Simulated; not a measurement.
# Hf: Eliashberg function

Hafnium (Hf) in the hexagonal space group P6₃/mmc, a = 3.199 Å and c = 5.059 Å. Computed with PBE: phonons by linear response on 3 × 3 × 2 wavevectors.

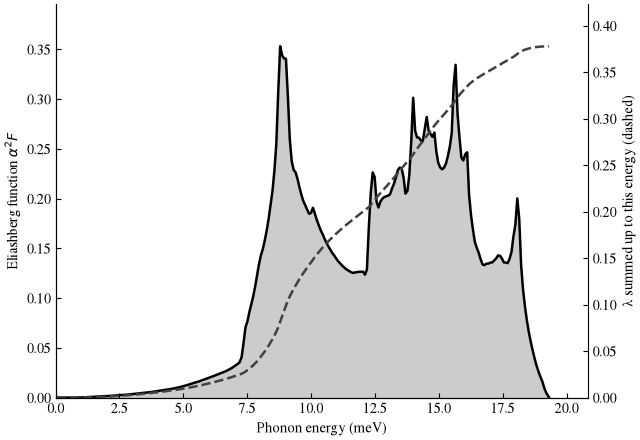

α²F counts the phonons at each energy, weighted by how strongly they scatter electrons at the Fermi level; λ is twice the integral of α²F(ω)/ω. The dashed line ends at λ = 0.38. Half of it comes from phonons under 11.5 meV. The logarithmic mean of the phonon energies, weighted by the coupling, is 11.1 meV. With μ* = 0.1 for the Coulomb repulsion the Allen–Dynes formula turns these numbers into a superconducting transition near 0.4 K, an estimate that depends strongly on λ and μ*. The measured transition lies at 0.13 K.

Spin–orbit coupling is left out; with Hf in the crystal it can change these values noticeably.

Cost of the run (DFPT phonons and electron-phonon coupling, PBE, Hf, 2 atoms, k-mesh 15×15×8, cutoff 680.3 eV, q-mesh 3×3×2): 7.8 min of wall time on 8 threads of Intel Xeon at 2.70GHz, shared host.
